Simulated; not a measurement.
# Relaxation around a Li interstitial in LiTaO₃

A Li interstitial in LiTaO₃, a crystal with space group R3c: charge state +1, in a supercell of 81 atoms. The atoms were relaxed with PBEsol.

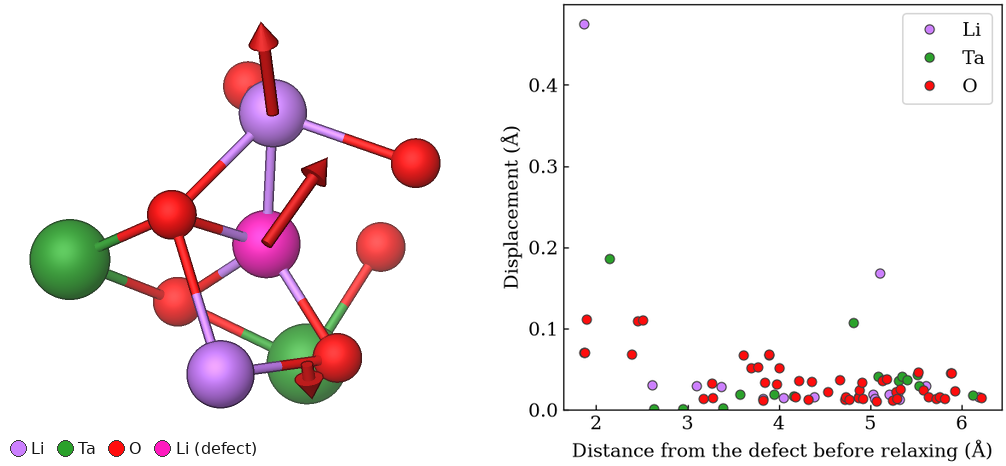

Left: the surroundings of the defect before relaxing, with arrows 3 times as long as the displacements. Right: how far each other atom moves.

The nearest neighbours of the Li atom are one Li and three O. Their distance from it grows from 1.87 to 2.07 Å on average. Three O from farther out come as near as that, 2.05–2.09 Å away. Li itself leaves the site's centre by 0.50 Å. The largest displacement of another atom is 0.48 Å; beyond 5.1 Å, half the shortest distance between a defect and its periodic image, no atom moves by more than 0.05 Å.

Run time: 2 min on 4 threads of Arm Neoverse V1, shared host (relaxation of atoms, PBEsol, Li17Ta16O48, 81 atoms, charge +1, k-mesh 1×1×1, cutoff 420 eV).
